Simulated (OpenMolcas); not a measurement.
Run report: Fe⁴⁺, multiconfigurational calculation

Fe⁴⁺, among 2 point charges of −1.2 e at 2.09 Å, linear (D∞h), whose field is part of the energies. Computed at this level: state-averaged SS-CASPT2, IPEA shift 0.25, imaginary shift 0.1 hartree, closed shells 3s 3p correlated, active space 4 electrons in the shell 3d, basis ANO-RCC-VDZP, DKH2 scalar Hamiltonian, spin-orbit coupling by RASSI with atomic mean-field integrals (OpenMolcas).

## The input
```
&GATEWAY
Coord
1

Fe 0.0 0.0 0.0
Basis=ANO-RCC-VDZP
Group=XYZ
NoMove
AngMom=0.0 0.0 0.0
AMFI
XField
1 Angstrom 0
0.000000 0.000000 2.090000 -1.200000
&SEWARD
&RASSCF
FileOrb=start.orb
Symmetry=1
Spin=5
nActEl=4 0 0
Inactive=3 6
Ras2=5 0
CIRoot=5 5 1
SDav=5
CIMx=300
Iter=120 100
PrWF=0.3
OrbListing=Nothing
MaxOrb=0
>>> COPY $Project.JobIph JOB001
&RASSCF
FileOrb=start.orb
Symmetry=1
Spin=3
nActEl=4 0 0
Inactive=3 6
Ras2=5 0
CIRoot=45 45 1
SDav=45
CIMx=300
Iter=120 100
PrWF=0.3
OrbListing=Nothing
MaxOrb=0
>>> COPY $Project.JobIph JOB002
&RASSCF
FileOrb=start.orb
Symmetry=1
Spin=1
nActEl=4 0 0
Inactive=3 6
Ras2=5 0
CIRoot=50 50 1
SDav=50
CIMx=300
Iter=120 100
PrWF=0.3
OrbListing=Nothing
MaxOrb=0
>>> COPY $Project.JobIph JOB003
&RASSI
NrOfJobIphs=3 5 45 50
1 2 3 4 5
1 2 3 4 5 6 7 8 9 10 11 12 13 14 15 16 17 18 19 20 21 22 23 24 25 26 27
28 29 30 31 32 33 34 35 36 37 38 39 40 41 42 43 44 45
1 2 3 4 5 6 7 8 9 10 11 12 13 14 15 16 17 18 19 20 21 22 23 24 25 26 27
28 29 30 31 32 33 34 35 36 37 38 39 40 41 42 43 44 45 46 47 48 49 50
IphNames
JOB001
JOB002
JOB003
EJob
SpinOrbit
DIPRint=1.0
SOCoupling=1000.0
Subsets=2
Property=9
'ANGMOM' 1 'ANGMOM' 2 'ANGMOM' 3 'MLTPL  1' 1 'MLTPL  1' 2 'MLTPL  1' 3
'AMFI' 1 'AMFI' 2 'AMFI' 3
SOProperty=3
'ANGMOM' 1 'ANGMOM' 2 'ANGMOM' 3
>>> COPY JOB001 $Project.JobIph
&CASPT2
Multistate=5 1 2 3 4 5
NoMult
Frozen=2 3
IPEA=0.25
Imaginary=0.1
MaxIter=60
WThr=0.0 0.3 0.05
PrWF=0.5
NoMix
>>> COPY JOB002 $Project.JobIph
&CASPT2
Multistate=45 1 2 3 4 5 6 7 8 9 10 11 12 13 14 15 16 17 18 19 20 21 22
23 24 25 26 27 28 29 30 31 32 33 34 35 36 37 38 39 40 41 42 43 44 45
NoMult
Frozen=2 3
IPEA=0.25
Imaginary=0.1
MaxIter=60
WThr=0.0 0.3 0.05
PrWF=0.5
NoMix
>>> COPY JOB003 $Project.JobIph
&CASPT2
Multistate=50 1 2 3 4 5 6 7 8 9 10 11 12 13 14 15 16 17 18 19 20 21 22
23 24 25 26 27 28 29 30 31 32 33 34 35 36 37 38 39 40 41 42 43 44 45 46
47 48 49 50
NoMult
Frozen=2 3
IPEA=0.25
Imaginary=0.1
MaxIter=60
WThr=0.0 0.3 0.05
PrWF=0.5
NoMix
```

The file start.orb holds starting orbitals from an earlier step. A driver script formed the levels outside the program, from RASSI's spin-orbit matrix and the CASPT2 energies (for multi-state variants, the effective Hamiltonian), averaged over the components of each term or state. The log and the time are those of the CASPT2 step.

Launched with:
```bash
OMP_NUM_THREADS=1 MOLCAS_MEM=1689 MOLCAS_PROJECT=a pymolcas a.inp > a.log  # once for each step of the input, in one work folder
```

## Output (extracts)
```
--- CASPT2 ---
Orbital specifications:
      -----------------------

      Symmetry species                           1   2
                                                ag  au
      Frozen orbitals                            2   3
      Inactive orbitals                          1   3
      Active orbitals                            5   0
      Secondary orbitals                         7  13
      Deleted orbitals                           0   0
      Number of basis functions                 15  19
Type of calculation                        SS-CASPT2
      Fock operator                              state-specific
      IPEA shift                                 0.25
      Real shift                                 0.00
      Imaginary shift                            0.10
      The input orbitals will be transformed to quasi-canonical
Reference energy:       -1269.9410613908
      E2 (Non-variational):      -0.2291676516
      Shift correction:          -0.0000468280
      E2 (Variational):          -0.2292144797
      Total energy:           -1270.1702758705
      Residual norm:              0.0000002218
      Reference weight:           0.96953
      Contributions to the CASPT2 correlation energy
      Active & Virtual Only:         -0.0247092342
      One Inactive Excited:          -0.1138299348
      Two Inactive Excited:          -0.0906284827
Reference energy:       -1269.9334154869
      E2 (Non-variational):      -0.2290910400
      Shift correction:          -0.0000468374
      E2 (Variational):          -0.2291378774
      Total energy:           -1270.1625533643
      Residual norm:              0.0000002675
      Reference weight:           0.96954
      Contributions to the CASPT2 correlation energy
      Active & Virtual Only:         -0.0245883548
      One Inactive Excited:          -0.1138646552
      Two Inactive Excited:          -0.0906380300
::    CASPT2 Root  1     Total energy:  -1270.17027587
::    CASPT2 Root  2     Total energy:  -1270.16255336
::    CASPT2 Root  3     Total energy:  -1270.16255336
::    CASPT2 Root  4     Total energy:  -1270.14755103
::    CASPT2 Root  5     Total energy:  -1270.14750679
--- CASPT2 ---
Orbital specifications:
      -----------------------

      Symmetry species                           1   2
                                                ag  au
      Frozen orbitals                            2   3
      Inactive orbitals                          1   3
      Active orbitals                            5   0
      Secondary orbitals                         7  13
      Deleted orbitals                           0   0
      Number of basis functions                 15  19
Type of calculation                        SS-CASPT2
      Fock operator                              state-specific
      IPEA shift                                 0.25
      Real shift                                 0.00
      Imaginary shift                            0.10
      The input orbitals will be transformed to quasi-canonical
Reference energy:       -1269.8144352333
      E2 (Non-variational):      -0.2311792545
      Shift correction:          -0.0000494942
      E2 (Variational):          -0.2312287488
      Total energy:           -1270.0456639821
      Residual norm:              0.0000001061
      Reference weight:           0.96894
      Contributions to the CASPT2 correlation energy
      Active & Virtual Only:         -0.0233204364
      One Inactive Excited:          -0.1228096366
      Two Inactive Excited:          -0.0850491816
Reference energy:       -1269.8144352333
      E2 (Non-variational):      -0.2311997680
      Shift correction:          -0.0000495102
      E2 (Variational):          -0.2312492782
      Total energy:           -1270.0456845115
      Residual norm:              0.0000001061
      Reference weight:           0.96893
      Contributions to the CASPT2 correlation energy
      Active & Virtual Only:         -0.0233205777
      One Inactive Excited:          -0.1228185239
      Two Inactive Excited:          -0.0850606664
::    CASPT2 Root  1     Total energy:  -1270.04566398
::    CASPT2 Root  2     Total energy:  -1270.04568451
::    CASPT2 Root  3     Total energy:  -1270.04472707
::    CASPT2 Root  4     Total energy:  -1270.04472721
::    CASPT2 Root  5     Total energy:  -1270.04361366
::    CASPT2 Root  6     Total energy:  -1270.04362281
::    CASPT2 Root  7     Total energy:  -1270.04053092
::    CASPT2 Root  8     Total energy:  -1270.04053282
::    CASPT2 Root  9     Total energy:  -1270.03609311
::    CASPT2 Root 10     Total energy:  -1270.03609311
::    CASPT2 Root 11     Total energy:  -1270.03626858
::    CASPT2 Root 12     Total energy:  -1270.04087604
::    CASPT2 Root 13     Total energy:  -1270.04010131
::    CASPT2 Root 14     Total energy:  -1270.04010131
::    CASPT2 Root 15     Total energy:  -1270.03562860
::    CASPT2 Root 16     Total energy:  -1270.03562765
::    CASPT2 Root 17     Total energy:  -1270.03322729
::    CASPT2 Root 18     Total energy:  -1270.03322729
::    CASPT2 Root 19     Total energy:  -1270.03204467
::    CASPT2 Root 20     Total energy:  -1270.03204629
::    CASPT2 Root 21     Total energy:  -1270.02765037
::    CASPT2 Root 22     Total energy:  -1270.02136238
::    CASPT2 Root 23     Total energy:  -1270.01832434
::    CASPT2 Root 24     Total energy:  -1270.01832434
::    CASPT2 Root 25     Total energy:  -1270.01262254
::    CASPT2 Root 26     Total energy:  -1270.01262331
::    CASPT2 Root 27     Total energy:  -1270.01056179
::    CASPT2 Root 28     Total energy:  -1270.01054446
::    CASPT2 Root 29     Total energy:  -1270.00846243
::    CASPT2 Root 30     Total energy:  -1270.00845685
--- CASPT2 ---
Orbital specifications:
      -----------------------

      Symmetry species                           1   2
                                                ag  au
      Frozen orbitals                            2   3
      Inactive orbitals                          1   3
      Active orbitals                            5   0
      Secondary orbitals                         7  13
      Deleted orbitals                           0   0
      Number of basis functions                 15  19
Type of calculation                        SS-CASPT2
      Fock operator                              state-specific
      IPEA shift                                 0.25
      Real shift                                 0.00
      Imaginary shift                            0.10
      The input orbitals will be transformed to quasi-canonical
Reference energy:       -1269.7595810512
      E2 (Non-variational):      -0.2315767778
      Shift correction:          -0.0000487991
      E2 (Variational):          -0.2316255770
      Total energy:           -1269.9912066281
      Residual norm:              0.0000000638
      Reference weight:           0.96901
      Contributions to the CASPT2 correlation energy
      Active & Virtual Only:         -0.0215793053
      One Inactive Excited:          -0.1286823300
      Two Inactive Excited:          -0.0813151425
Reference energy:       -1269.7595810511
      E2 (Non-variational):      -0.2315767778
      Shift correction:          -0.0000487991
      E2 (Variational):          -0.2316255770
      Total energy:           -1269.9912066281
      Residual norm:              0.0000000638
      Reference weight:           0.96901
      Contributions to the CASPT2 correlation energy
      Active & Virtual Only:         -0.0215793053
      One Inactive Excited:          -0.1286823300
      Two Inactive Excited:          -0.0813151425
::    CASPT2 Root  1     Total energy:  -1269.99120663
::    CASPT2 Root  2     Total energy:  -1269.99120663
::    CASPT2 Root  3     Total energy:  -1269.98450333
::    CASPT2 Root  4     Total energy:  -1269.98450341
::    CASPT2 Root  5     Total energy:  -1269.98519662
::    CASPT2 Root  6     Total energy:  -1269.98464715
::    CASPT2 Root  7     Total energy:  -1269.98464716
::    CASPT2 Root  8     Total energy:  -1269.97880023
::    CASPT2 Root  9     Total energy:  -1269.97877185
::    CASPT2 Root 10     Total energy:  -1269.98418462
::    CASPT2 Root 11     Total energy:  -1269.98418428
::    CASPT2 Root 12     Total energy:  -1269.97807725
::    CASPT2 Root 13     Total energy:  -1269.97806150
::    CASPT2 Root 14     Total energy:  -1269.98211497
::    CASPT2 Root 15     Total energy:  -1269.98215927
::    CASPT2 Root 16     Total energy:  -1269.98398048
::    CASPT2 Root 17     Total energy:  -1269.98399161
::    CASPT2 Root 18     Total energy:  -1269.97850566
::    CASPT2 Root 19     Total energy:  -1269.97850566
::    CASPT2 Root 20     Total energy:  -1269.97763087
::    CASPT2 Root 21     Total energy:  -1269.98081165
::    CASPT2 Root 22     Total energy:  -1269.98067638
::    CASPT2 Root 23     Total energy:  -1269.97362375
::    CASPT2 Root 24     Total energy:  -1269.94651870
::    CASPT2 Root 25     Total energy:  -1269.94651941
::    CASPT2 Root 26     Total energy:  -1269.93427086
::    CASPT2 Root 27     Total energy:  -1269.93427085
::    CASPT2 Root 28     Total energy:  -1269.92946815
::    CASPT2 Root 29     Total energy:  -1269.91982517
::    CASPT2 Root 30     Total energy:  -1269.91982239
```

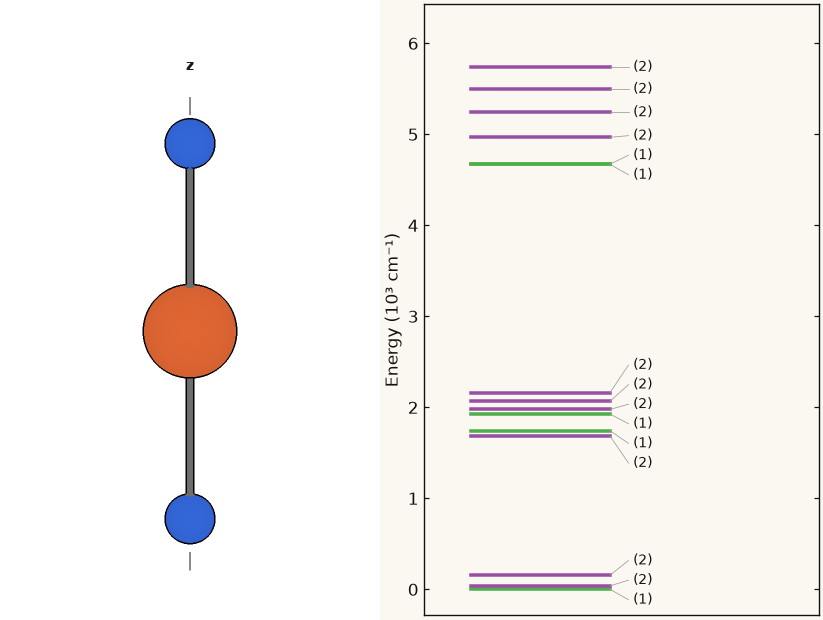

Figure 1. Fe⁴⁺ (3d⁴) among 2 point charges of −1.2 e at 2.09 Å, arranged as: linear (D∞h), with its levels. Labels give the representation in O, Td, D4 or D3 as the site allows (double group for half-integer spin) where it could be assigned and, in brackets, the degeneracy; spin-free states, where drawn, share the zero of the spin-orbit levels. The ground level is non-degenerate, 100 % from states of spin multiplicity 5. The next level lies at 37 cm⁻¹.

## Summary

```tsv
quantity	value
outcome	converged
energy of the lowest spin-free term	−1270.17028 hartree
energy of the lowest spin-orbit level	−1270.17139 hartree
CASPT2 correlation energy	−0.2292 hartree
largest spread among components of a term	29.7 cm⁻¹
lowest reference weight	0.958
hardware	1 thread of Arm Neoverse V1, 24 GiB of memory available, shared host
wall time	6.1 s
```

## Notes

Limits: point charges lack covalency, field too small at true ligand charges; small active space favours high spin, ground spin may be wrong.
